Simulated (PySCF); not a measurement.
# B3LYP/def2-SVPD run of SO2F2 (sulfuryl fluoride)

Aim: the vertical singlet–triplet gap of SO2F2 (sulfuryl fluoride) at B3LYP/def2-SVPD, from 2 runs. Input form: a Python script.

The results are computed with PySCF 2.14.0.

**Measured values to compare with.**

From NIST CCCBDB, for the gas: dipole moment 1.12 D.

The runs below are set against these values where they give the same quantity.

## (1) The system as given

The species is SO2F2 (5 atoms), meant as a singlet with charge 0. As SMILES, `O=S(=O)(F)F`. Geometry: relaxed at PBE0-D4/def2-TZVP.

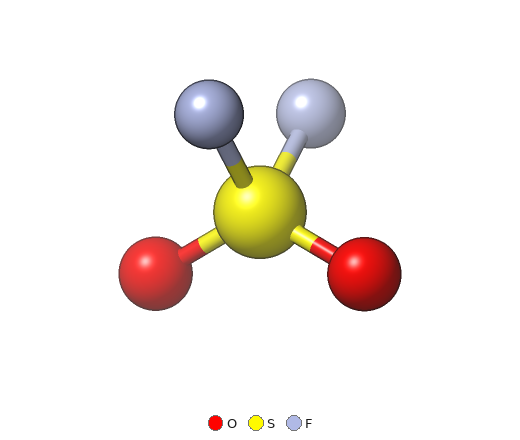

The structure, seen from a chosen angle (oxygen red, sulfur yellow, fluorine light blue).

## (2) A single-point energy at B3LYP/def2-SVPD

Input file job.py:

```python
from pyscf import gto, dft

system = gto.M(
    atom='''
O     -0.733592    -0.285538     2.686624
S      0.133982    -0.183114     0.181225
O      2.134635    -1.629322    -0.791228
F     -2.155989    -0.505691    -1.582457
F      0.620964     2.603665    -0.493974
''',
    verbose=3,
    unit='bohr',
    basis='def2-svpd',
    max_memory=1860,
)

mf = dft.RKS(system)
mf.xc = 'b3lyp'
mf.conv_tol = 1e-10
mf.grids.level = 4
mf.kernel()
if not mf.converged:
    mf = mf.newton().run(mf.mo_coeff, mf.mo_occ)

e_tot = mf.e_tot
print(f'total energy: {e_tot:.8f} hartree')
```

Command:

```bash
OMP_NUM_THREADS=1 python job.py
```

The log of the run:

```text
converged SCF energy = -747.884007539666
total energy: -747.88400754 hartree
```

It took 18 s on 1 thread of Arm Neoverse V1, shared host; peak memory 0.65 GiB.

## (3) The triplet

Input file run.py:

```python
from pyscf import gto, dft

mol = gto.Mole()
mol.atom = '''
O     -0.733592    -0.285538     2.686624
S      0.133982    -0.183114     0.181225
O      2.134635    -1.629322    -0.791228
F     -2.155989    -0.505691    -1.582457
F      0.620964     2.603665    -0.493974
'''
mol.unit = 'bohr'
mol.verbose = 4
mol.basis = 'def2-svpd'
mol.spin = 2
mol.max_memory = 1860
mol.build()

myscf = dft.UKS(mol, xc='b3lyp')
myscf.conv_tol = 1e-10
myscf.grids.level = 4
myscf.kernel()
if not myscf.converged:
    myscf = myscf.newton().run(myscf.mo_coeff, myscf.mo_occ)

etot = myscf.e_tot
print('E(%s) = %.9f' % ('B3LYP', etot))
```

Command:

```bash
OMP_NUM_THREADS=1 python run.py
```

The log of the run:

```text
PySCF version 2.14.0

[INPUT] num. atoms = 5
[INPUT] num. electrons = 50
[INPUT] charge = 0
[INPUT] spin (= nelec alpha-beta = 2S) = 2
[INPUT] symmetry False subgroup None
[INPUT] Mole.unit = bohr
[INPUT] Symbol           X                Y                Z      unit          X                Y                Z       unit  Magmom
[INPUT]  1 O     -0.388200168513  -0.151100202452   1.421700195111 AA   -0.733592000000  -0.285538000000   2.686624000000 Bohr   0.0
[INPUT]  2 S      0.070900221073  -0.096899755800   0.095900140049 AA    0.133982000000  -0.183114000000   0.181225000000 Bohr   0.0
[INPUT]  3 O      1.129600195632  -0.862200071651  -0.418699826242 AA    2.134635000000  -1.629322000000  -0.791228000000 Bohr   0.0
[INPUT]  4 F     -1.140900245794  -0.267600152967  -0.837400181661 AA   -2.155989000000  -0.505691000000  -1.582457000000 Bohr   0.0
[INPUT]  5 F      0.328599997602   1.377800182870  -0.261399783587 AA    0.620964000000   2.603665000000  -0.493974000000 Bohr   0.0

nuclear repulsion = 291.836039030777
number of shells = 47
number of NR pGTOs = 177
number of NR cGTOs = 119
basis = def2-svpd
ecp = {}

******** <class 'pyscf.dft.uks.UKS'> ********
method = UKS
initial guess = minao
damping factor = 0
level_shift factor = 0
DIIS = <class 'pyscf.scf.diis.CDIIS'>
diis_start_cycle = 1
diis_space = 8
diis_damp = 0
SCF conv_tol = 1e-10
SCF conv_tol_grad = None
SCF max_cycles = 50
direct_scf = True
direct_scf_tol = 1e-13
number electrons alpha = 26  beta = 24
XC library pyscf.dft.libxc version 7.0.0
    S. Lehtola, C. Steigemann, M. J.T. Oliveira, and M. A.L. Marques.,  SoftwareX 7, 1–5 (2018)
XC functionals = b3lyp
    P. J. Stephens, F. J. Devlin, C. F. Chabalowski, and M. J. Frisch.,  J. Phys. Chem. 98, 11623 (1994)
radial grids:
    Treutler-Ahlrichs [JCP 102, 346 (1995); DOI:10.1063/1.469408] (M4) radial grids

becke partition: Becke, JCP 88, 2547 (1988); DOI:10.1063/1.454033
pruning grids: <function nwchem_prune>
grids dens level: 4
symmetrized grids: False
atomic radii adjust function: <function treutler_atomic_radii_adjust>
small_rho_cutoff = 0
Set gradient conv threshold to 1e-05
tot grids = 142888
init E= -749.368195446583
[... the frontier-level lines of each cycle are left out ...]


cycle= 1 E= -747.412557285185  delta_E= 1.96  |g|= 0.678  |ddm|= 8.39


cycle= 2 E= -747.152783828058  delta_E= 0.26  |g|= 1.11  |ddm|= 5.01


cycle= 3 E= -747.587869575773  delta_E= -0.435  |g|= 0.106  |ddm|= 1.78


cycle= 4 E= -747.590380389096  delta_E= -0.00251  |g|= 0.0767  |ddm|= 0.266


cycle= 5 E= -747.59260407598  delta_E= -0.00222  |g|= 0.0115  |ddm|= 0.185


cycle= 6 E= -747.592682348935  delta_E= -7.83e-05  |g|= 0.00485  |ddm|= 0.165


cycle= 7 E= -747.592704700078  delta_E= -2.24e-05  |g|= 0.0032  |ddm|= 0.0342


cycle= 8 E= -747.592707612687  delta_E= -2.91e-06  |g|= 0.00264  |ddm|= 0.00946


cycle= 9 E= -747.592711719123  delta_E= -4.11e-06  |g|= 0.000547  |ddm|= 0.0104


cycle= 10 E= -747.592712205963  delta_E= -4.87e-07  |g|= 0.00014  |ddm|= 0.0054


cycle= 11 E= -747.592712252542  delta_E= -4.66e-08  |g|= 0.000113  |ddm|= 0.00265


cycle= 12 E= -747.592712261224  delta_E= -8.68e-09  |g|= 6.25e-05  |ddm|= 0.000827


cycle= 13 E= -747.592712262909  delta_E= -1.69e-09  |g|= 1.83e-05  |ddm|= 0.000207


cycle= 14 E= -747.592712263133  delta_E= -2.23e-10  |g|= 1.28e-05  |ddm|= 0.000109


cycle= 15 E= -747.592712263263  delta_E= -1.31e-10  |g|= 3.43e-06  |ddm|= 9.63e-05


cycle= 16 E= -747.592712263281  delta_E= -1.8e-11  |g|= 9.19e-07  |ddm|= 6.35e-05


Extra cycle  E= -747.592712263286  delta_E= -4.32e-12  |g|= 1.52e-06  |ddm|= 3.61e-06
converged SCF energy = -747.592712263286  <S^2> = 2.0106987  2S+1 = 3.007124
E(B3LYP) = -747.592712263
```

It took 44 s on 1 thread of Arm Neoverse V1, shared host; peak memory 0.66 GiB.

## (4) What came out

Level: B3LYP/def2-SVPD.

| quantity | value |
| --- | --- |
| singlet: total energy | -747.88401 Eh |
| singlet: dipole moment | 1.07 D |
| singlet: HOMO energy | -10.46 eV |
| singlet: LUMO energy | -0.89 eV |
| singlet: HOMO–LUMO gap | 9.56 eV |
| triplet: total energy | -747.59271 Eh |
| triplet: dipole moment | 0.10 D |
| triplet: HOMO energy (highest over α and β) | -2.98 eV |
| triplet: ⟨S²⟩ | 2.011 |
| vertical energy of the triplet above the singlet | 7.927 eV |

At this shape the triplet lies 7.93 eV (183 kcal/mol) above the singlet. At B3LYP/def2-SVPD: Experiment gives 1.12 D for the dipole moment (NIST CCCBDB), so the computed value is 0.05 D (4 %) too low. Mulliken charges (triplet) run from -0.25 on F4 to +0.94 on S2; in a basis this large or diffuse they mean little.
